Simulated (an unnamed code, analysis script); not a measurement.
# Holding the magnetic moment of W

Tungsten (W) in the cubic space group Im3̄m, a = 3.165 Å. The total spin moment was held at a series of values, computed with PBE in the unnamed code (a plane-wave cutoff of 420 eV and 17 × 17 × 17 k-points). The second plot shows the slope dE/dM, which is the magnetic field needed to hold each moment (1 meV/μB is 17.3 T). Energies count from the state without a moment.

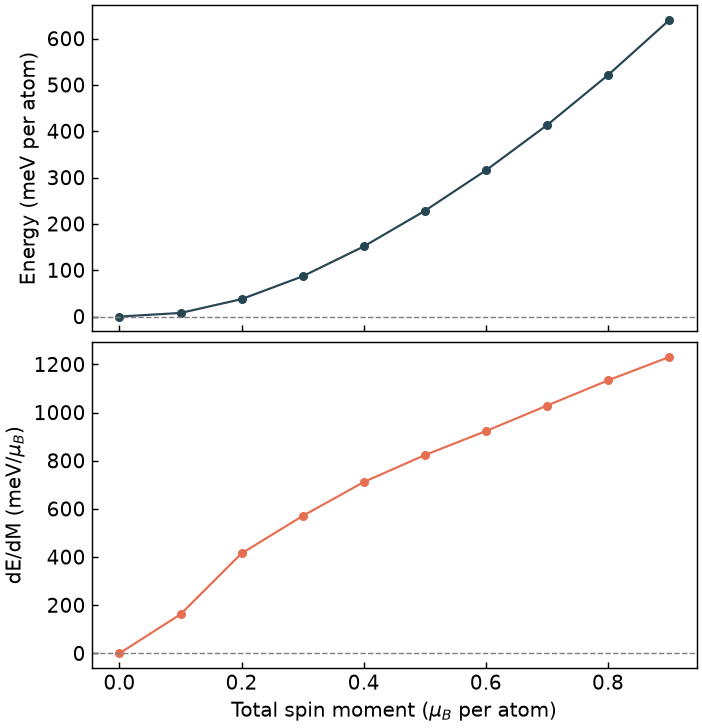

The energy is lowest without a moment, so the crystal doesn't turn ferromagnetic by itself at this level. A moment of 0.10 μB per atom costs 7.8 meV and takes a field of about 2800 T to hold. Only uniform moments are compared here; antiferromagnetic orders would need separate runs.

Wall times in the study that this comes from, which may hold more runs than are used here (unnamed code, SCF, W, 1 atom, k-mesh 17×17×17, cutoff 420 eV), on shared hosts:

| level | hardware | runs | wall time |
| --- | --- | --- | --- |
| PBE, spin-polarised | 2 threads of Arm Neoverse V1 | 1 | 3.1 s |
| PBE | 1 thread of Arm Neoverse V1 | 2 | 1.4 to 2 s each |
| PBE, spin-polarised | 1 thread of Arm Neoverse V1 | 13 | 3 to 5.2 s each |
